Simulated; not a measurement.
## Geometry relaxation of Ti6Si (part 1 of 2)

- system: Ti6Si (slab, 7 atoms in the cell)
- method: DFT PBE, scalar-relativistic, plane waves, PAW, PAW set soft_1, no spin polarisation

The structure derives from an entry of the Crystallography Open Database. The input holds or restrains some coordinates.

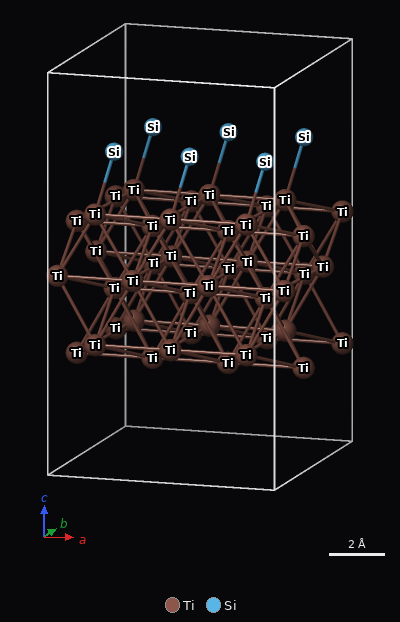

**Figure 1.** The input geometry (ball-and-stick view of the 3 × 2 repeat of the cell, with the vacuum cut short, seen slightly off an axis). Near neighbours in the crystal (not all of them lie inside the picture): Ti has 8 Ti at 2.88 to 2.94 Å; Ti has 10 Ti at 2.83 to 2.94 Å; Ti has 12 Ti at 2.83 to 2.94 Å; Ti has 1 Si at 2.53 Å and 8 Ti at 2.83 to 2.94 Å; Si has 1 Ti at 2.53 Å.

### Input
```yaml
crystal:
  lattice:
    - [2.9381632085, 0.0, 0.0]
    - [0.0, 4.6504654182, 0.0]
    - [0.0, 0.0, 21.2842242132]
  atoms:
    - { symbol: Ti, position: [0.0, 0.75, 0.187932619] }
    - { symbol: Ti, position: [0.5, 0.25, 0.2277825403] }
    - { symbol: Ti, position: [0.5, 0.75, 0.3074823829] }
    - { symbol: Ti, position: [0.0, 0.25, 0.346129198] }
    - { symbol: Ti, position: [0.0, 0.75, 0.422068007] }
    - { symbol: Ti, position: [0.5, 0.25, 0.4596937203] }
    - { symbol: Si, position: [0.75, 0.25, 0.5734142381] }
basis:
  ecutwfc: 420
kpoints:
  mp_grid: { grid: [9, 6, 1] }
hamiltonian:
  xc: pbe
  pseudopotentials: { kind: paw, paw: { folder: soft_1 } }
scf:
  occupations: { method: gaussian, width: 0.1 }
output:
  forces: true
  eigenvalues: true
relax:
  adjacent_minimum: "off"
  f_tol: 0.025
  max_steps: 16
  constraints: [{ sites: [0, 1, 2, 3, 4, 5] }, { sites: [6], fix: xy }]
efield:
  axis: 3
  dipole_correction: true
  ramp_width: 0.04
```

Machine: 2 threads of Arm Neoverse N1, 98 GiB of memory available, shared host.

Command:
```bash
dft run input.yaml --threads 2 --pin off --max-ram 6144MiB --backend cpu --events-out ev --progress --plain --runs-dir out
```

### Output
```
Engine: dft, aarch64-unknown-linux-gnu
Pseudopotentials: kind: paw
Pseudopotential: Ti, paw, valence charge 12, recommended cutoff 420 eV (normal), [file]
Pseudopotential: Si, paw, valence charge 4, recommended cutoff 420 eV (normal), [file]
Functional definition: PBE
  parameter kappa = 0.804
  parameter beta = 0.06672455060314922
  exchange = pbe_x(kappa = kappa, mu = beta*pi^2/3)
  correlation = pbe_c(beta = beta)
Crystal: 7 atoms, lattice volume = 290.824 Å³
Basis set: ecut = 420 eV, 5681 PW (Γ), exchange–correlation on 40×64×288 points (8 copies of the dense FFT grid, shifted against one another)
Bands: 46, of which v1, the nominal top of the filled ones, is band 38 counted from 1 (37 counted from 0)
Symmetry: 2 space group operations
Space group: Pm (ITA 6), of the structure as read, at distance tolerance 6.6e-5 Å
k-points: 20 of 54 (time reversal used)
Non-local potential: Ti, projectors of the file, l = 0: 3, l = 1: 2, l = 2: 3, l = 3: 1
Non-local potential: Si, projectors of the file, l = 0: 2, l = 1: 2, l = 2: 1
PAW form: soft (Blöchl's): semilocal exchange-correlation on the pseudo side does not see the compensation charge
PAW one-centre angular grid: Ti, 590 points (default); XC on 64 Gauss nodes
PAW one-centre angular grid: Si, 110 points (default); XC on 64 Gauss nodes
Initial density: superposition of atomic densities (neutral atoms: chi_scale 0, normalization atom)
Initial wavefunctions: pseudopotential atomic-orbital guess
Functional: x = pbe(κ = 0.804, μ = 0.2195149727645171), c = pbe(β = 0.06672455060314922)
SCF iter   1: F=—  HF=-15635.704177 eV  |F-HF|=—  |Δ(HF+E_count)|=         —  Δρ=5.13e-2  dr2=1.21e2  ethr=3.10e-3  p=0.000 e·Å  D=5.11e-8 V/Å  ΔV_dip=-0.00 eV  dr2_dipole=2.87e0  V_vac-E_F(+/−)=7.90/7.90 eV  ⟨swp⟩=9.4  Hψ=4415  notcnv=0
efield: sawtooth ramp at fractional position 0.8607 (placed from the atoms, in the widest stretch of the axis that holds none; the zero of the levels goes with the place), width 0.0400; the density the first Hamiltonian is built on has a dipole p = 0.000 e·Å; the dipole correction subtracts the counter field D = 5.11e-8 V/Å, which shifts the + side's vacuum level by -0.00 eV against the − side's; the planar-averaged density in the ramp window peaks in size at 3.2e-6 e/Å³
preconditioner: auto → LDOS  [metal: Δε(μ)=0.023 eV  Ē_g=2.728 eV  σ=0.100 eV  W_gap=0.13  n_scr=42 (ndim 8)  ℏωp=11.5 eV  f_vac=0.453  D(μ)=10.75/eV (n_scr^D=76)  β→1.0]
SCF iter   2: F=—  HF=-15634.894639 eV  |F-HF|=—  |Δ(HF+E_count)|=   8.10e-1  Δρ=7.17e-2  dr2=2.01e2  ethr=3.10e-3  p=-0.437 e·Å  D=-2.72e-1 V/Å  ΔV_dip=5.78 eV  dr2_dipole=9.18e1  V_vac-E_F(+/−)=5.32/-0.46 eV  ⟨swp⟩=12.2  Hψ=5545  notcnv=0  defer=17  recentre
SCF iter   3: F=—  HF=-15629.921650 eV  |F-HF|=—  |Δ(HF+E_count)|=    4.97e0  Δρ=1.88e-2  dr2=9.18e0  ethr=3.10e-3  p=-0.092 e·Å  D=-5.70e-2 V/Å  ΔV_dip=1.21 eV  dr2_dipole=9.90e-1  V_vac-E_F(+/−)=6.19/5.03 eV  ⟨swp⟩=8.7  Hψ=3743  notcnv=1  defer=22
SCF iter   4: F=—  HF=-15629.511487 eV  |F-HF|=—  |Δ(HF+E_count)|=   4.10e-1  Δρ=6.50e-3  dr2=8.19e-1  ethr=3.10e-3  p=-0.068 e·Å  D=-4.22e-2 V/Å  ΔV_dip=0.90 eV  dr2_dipole=3.46e-1  V_vac-E_F(+/−)=5.44/4.55 eV  ⟨swp⟩=4.8  Hψ=1574  notcnv=0  defer=15
SCF iter   5: F=—  HF=-15629.498542 eV  |F-HF|=—  |Δ(HF+E_count)|=   1.29e-2  Δρ=2.25e-3  dr2=2.89e-2  ethr=1.08e-3  p=-0.082 e·Å  D=-5.10e-2 V/Å  ΔV_dip=1.09 eV  dr2_dipole=6.81e-4  V_vac-E_F(+/−)=5.21/4.13 eV  ⟨swp⟩=3.8  Hψ=1427  notcnv=0  defer=20
SCF iter   6: F=—  HF=-15629.500310 eV  |F-HF|=—  |Δ(HF+E_count)|=   1.77e-3  Δρ=1.62e-3  dr2=5.90e-2  ethr=3.80e-5  p=-0.098 e·Å  D=-6.12e-2 V/Å  ΔV_dip=1.30 eV  dr2_dipole=2.03e-2  V_vac-E_F(+/−)=5.13/3.83 eV  ⟨swp⟩=4.0  Hψ=2012  notcnv=0  defer=15
SCF iter   7: F=—  HF=-15629.499418 eV  |F-HF|=—  |Δ(HF+E_count)|=   8.92e-4  Δρ=6.07e-4  dr2=3.78e-3  ethr=3.80e-5  p=-0.103 e·Å  D=-6.42e-2 V/Å  ΔV_dip=1.37 eV  dr2_dipole=2.15e-3  V_vac-E_F(+/−)=5.12/3.75 eV  ⟨swp⟩=1.8  Hψ=1073  notcnv=0  defer=14
SCF iter   8: F=—  HF=-15629.500176 eV  |F-HF|=—  |Δ(HF+E_count)|=   7.58e-4  Δρ=2.63e-4  dr2=1.82e-3  ethr=4.98e-6  p=-0.103 e·Å  D=-6.38e-2 V/Å  ΔV_dip=1.36 eV  dr2_dipole=1.16e-3  V_vac-E_F(+/−)=5.12/3.76 eV  ⟨swp⟩=2.1  Hψ=1129  notcnv=0  defer=14
SCF iter   9: F=—  HF=-15629.500285 eV  |F-HF|=—  |Δ(HF+E_count)|=   1.08e-4  Δρ=9.91e-5  dr2=1.04e-4  ethr=2.40e-6  p=-0.103 e·Å  D=-6.42e-2 V/Å  ΔV_dip=1.37 eV  dr2_dipole=9.91e-6  V_vac-E_F(+/−)=5.12/3.75 eV  ⟨swp⟩=1.6  Hψ=932  notcnv=0  defer=14
SCF iter  10: F=—  HF=-15629.500301 eV  |F-HF|=—  |Δ(HF+E_count)|=   1.62e-5  Δρ=5.35e-5  dr2=4.42e-5  ethr=1.37e-7  p=-0.105 e·Å  D=-6.51e-2 V/Å  ΔV_dip=1.38 eV  dr2_dipole=1.84e-5  V_vac-E_F(+/−)=5.11/3.73 eV  ⟨swp⟩=2.4  Hψ=1221  notcnv=0  defer=14
SCF iter  11: F=-15629.500293 eV  HF=-15629.500304 eV  |F-HF|=1.08e-5  |Δ(HF+E_count)|=   3.07e-6  Δρ=2.72e-5  dr2=9.43e-6  ethr=2.06e-8  p=-0.105 e·Å  D=-6.52e-2 V/Å  ΔV_dip=1.39 eV  dr2_dipole=3.18e-6  V_vac-E_F(+/−)=5.11/3.72 eV  ⟨swp⟩=16.6  Hψ=4966  notcnv=0
SCF 1 converged in 11 iterations: F = -15629.500293 eV  dr2 = 9.43e-6
  greatest PAW one-centre occupation: 0.999 electrons in one spin orbital (limit 2), on the Ti atom at site 3 (counted from 0), in its partial waves of l = 0
relax step   1: F+E_penalty+E_count = -15629.50029330 eV  Δ(F+E_penalty+E_count) = +0.000e0 eV  max|allowed force component| = 3.455e-1 eV/Å  Δτ_max = 0.0000 Å  (11 SCF iters, dr2 threshold 1.56e-5 eV, accepted)
Initial density: handed on by an earlier stage of this run
Initial wavefunctions: those handed on with the density
iter 1 solved again at ethr=4.19e-4 eV; its pass at ethr=3.10e-3 eV (dr2=3.19e-1 eV) is discarded
SCF iter   1: F=—  HF=-15629.518380 eV  |F-HF|=—  |Δ(HF+E_count)|=         —  Δρ=3.27e-3  dr2=3.36e-1  ethr=4.19e-4  p=-0.105 e·Å  D=-6.52e-2 V/Å  ΔV_dip=1.39 eV  dr2_dipole=1.66e-1  V_vac-E_F(+/−)=5.13/3.74 eV  ⟨swp⟩=1.0  Hψ=2402  notcnv=0  defer=14
efield: sawtooth ramp at fractional position 0.8607 (handed on by an earlier solve), width 0.0400; the density the first Hamiltonian is built on has a dipole p = -0.105 e·Å; the dipole correction subtracts the counter field D = -6.52e-2 V/Å, which shifts the + side's vacuum level by +1.39 eV against the − side's; the planar-averaged density in the ramp window peaks in size at 9.5e-6 e/Å³
preconditioner: auto → LDOS  [metal: Δε(μ)=0.025 eV  Ē_g=2.464 eV  σ=0.100 eV  W_gap=0.14  n_scr=42 (ndim 8)  ℏωp=11.5 eV  f_vac=0.470  D(μ)=12.47/eV (n_scr^D=116)  β→1.0]
SCF iter   2: F=—  HF=-15629.511758 eV  |F-HF|=—  |Δ(HF+E_count)|=   6.62e-3  Δρ=9.25e-4  dr2=2.40e-3  ethr=4.19e-4  p=-0.107 e·Å  D=-6.65e-2 V/Å  ΔV_dip=1.41 eV  dr2_dipole=6.28e-5  V_vac-E_F(+/−)=5.14/3.72 eV  ⟨swp⟩=1.0  Hψ=902  notcnv=0  defer=14
SCF iter   3: F=—  HF=-15629.512734 eV  |F-HF|=—  |Δ(HF+E_count)|=   9.76e-4  Δρ=4.58e-4  dr2=1.53e-3  ethr=3.16e-6  p=-0.106 e·Å  D=-6.61e-2 V/Å  ΔV_dip=1.41 eV  dr2_dipole=2.83e-4  V_vac-E_F(+/−)=5.13/3.72 eV  ⟨swp⟩=2.8  Hψ=1651  notcnv=0  defer=14
SCF iter   4: F=—  HF=-15629.512567 eV  |F-HF|=—  |Δ(HF+E_count)|=   1.66e-4  Δρ=1.30e-4  dr2=9.86e-5  ethr=2.01e-6  p=-0.106 e·Å  D=-6.59e-2 V/Å  ΔV_dip=1.40 eV  dr2_dipole=3.24e-6  V_vac-E_F(+/−)=5.13/3.72 eV  ⟨swp⟩=2.0  Hψ=1256  notcnv=0  defer=14
SCF iter   5: F=—  HF=-15629.512579 eV  |F-HF|=—  |Δ(HF+E_count)|=   1.14e-5  Δρ=3.93e-5  dr2=9.79e-6  ethr=9.82e-9  p=-0.106 e·Å  D=-6.59e-2 V/Å  ΔV_dip=1.40 eV  dr2_dipole=3.57e-7  V_vac-E_F(+/−)=5.12/3.72 eV  ⟨swp⟩=13.6  Hψ=4655  notcnv=0
SCF iter   6: F=-15629.512579 eV  HF=-15629.512581 eV  |F-HF|=1.88e-6  |Δ(HF+E_count)|=   2.63e-6  Δρ=1.55e-5  dr2=2.16e-6  ethr=9.82e-9  p=-0.106 e·Å  D=-6.58e-2 V/Å  ΔV_dip=1.40 eV  dr2_dipole=2.76e-7  V_vac-E_F(+/−)=5.12/3.72 eV  ⟨swp⟩=6.3  Hψ=3265  notcnv=0
SCF 2 converged in 6 iterations: F = -15629.512579 eV  dr2 = 2.16e-6
relax step   2: F+E_penalty+E_count = -15629.51257943 eV  Δ(F+E_penalty+E_count) = -1.229e-2 eV  max|allowed force component| = 1.275e-2 eV/Å  Δτ_max = 0.0664 Å  (6 SCF iters, dr2 threshold 7.46e-6 eV, accepted)
iter 1 solved again at ethr=2.76e-9 eV; its pass at ethr=3.10e-3 eV (dr2=2.10e-6 eV) is discarded
SCF iter   1: F=—  HF=-15629.512204 eV  |F-HF|=—  |Δ(HF+E_count)|=         —  Δρ=1.54e-5  dr2=2.09e-6  ethr=2.76e-9  p=-0.106 e·Å  D=-6.58e-2 V/Å  ΔV_dip=1.40 eV  dr2_dipole=2.50e-7  V_vac-E_F(+/−)=5.12/3.72 eV  ⟨swp⟩=1.0  Hψ=2320  notcnv=0
efield: sawtooth ramp at fractional position 0.8607 (handed on by an earlier solve), width 0.0400; the density the first Hamiltonian is built on has a dipole p = -0.106 e·Å; the dipole correction subtracts the counter field D = -6.58e-2 V/Å, which shifts the + side's vacuum level by +1.40 eV against the − side's; the planar-averaged density in the ramp window peaks in size at 9.1e-6 e/Å³
preconditioner: auto → LDOS  [metal: Δε(μ)=0.015 eV  Ē_g=2.455 eV  σ=0.100 eV  W_gap=0.09  n_scr=42 (ndim 8)  ℏωp=11.5 eV  f_vac=0.470  D(μ)=13.38/eV (n_scr^D=128)  β→1.0]
SCF iter   2: F=—  HF=-15629.512581 eV  |F-HF|=—  |Δ(HF+E_count)|=   3.77e-4  Δρ=9.08e-6  dr2=5.55e-7  ethr=2.75e-9  p=-0.106 e·Å  D=-6.57e-2 V/Å  ΔV_dip=1.40 eV  dr2_dipole=8.80e-8  V_vac-E_F(+/−)=5.12/3.72 eV  ⟨swp⟩=2.0  Hψ=1145  notcnv=0
SCF iter   3: F=—  HF=-15629.512581 eV  |F-HF|=—  |Δ(HF+E_count)|=   1.45e-7  Δρ=5.35e-6  dr2=1.92e-7  ethr=7.31e-10  p=-0.106 e·Å  D=-6.57e-2 V/Å  ΔV_dip=1.40 eV  dr2_dipole=5.57e-9  V_vac-E_F(+/−)=5.12/3.72 eV  ⟨swp⟩=2.0  Hψ=1139  notcnv=0
SCF iter   4: F=-15629.512581 eV  HF=-15629.512581 eV  |F-HF|=5.04e-9  |Δ(HF+E_count)|=   2.91e-9  Δρ=8.85e-7  dr2=5.82e-9  ethr=1.32e-10  p=-0.106 e·Å  D=-6.57e-2 V/Å  ΔV_dip=1.40 eV  dr2_dipole=1.54e-9  V_vac-E_F(+/−)=5.12/3.72 eV  ⟨swp⟩=5.3  Hψ=2925  notcnv=0
SCF 3 converged in 4 iterations: F = -15629.512581 eV  dr2 = 5.82e-9
relax step   3: F+E_penalty+E_count = -15629.51258149 eV  Δ(F+E_penalty+E_count) = -2.060e-6 eV  max|allowed force component| = 1.219e-2 eV/Å  Δτ_max = 0.0000 Å  (4 SCF iters, accepted)
```

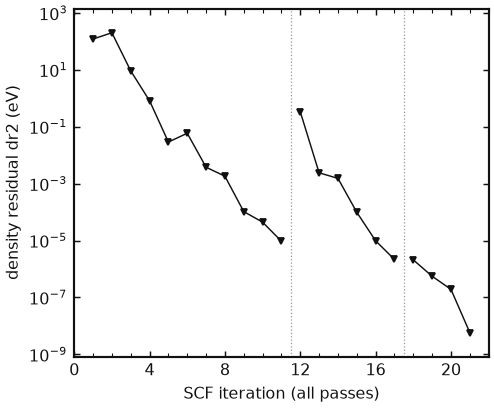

**Figure 2.** Convergence of the self-consistent field: density residual dr2 against the SCF iteration. The dotted lines part the SCF passes of the relaxation: geometry steps, rejected trials and re-solves on a re-selected basis. The passes take 11, 6 and 4 iterations.

Timing: the PBE relaxation behind this (7 atoms in its input) took 84 s of wall time on 2 threads of Arm Neoverse N1. The machine was shared with other jobs. The program was a development build.
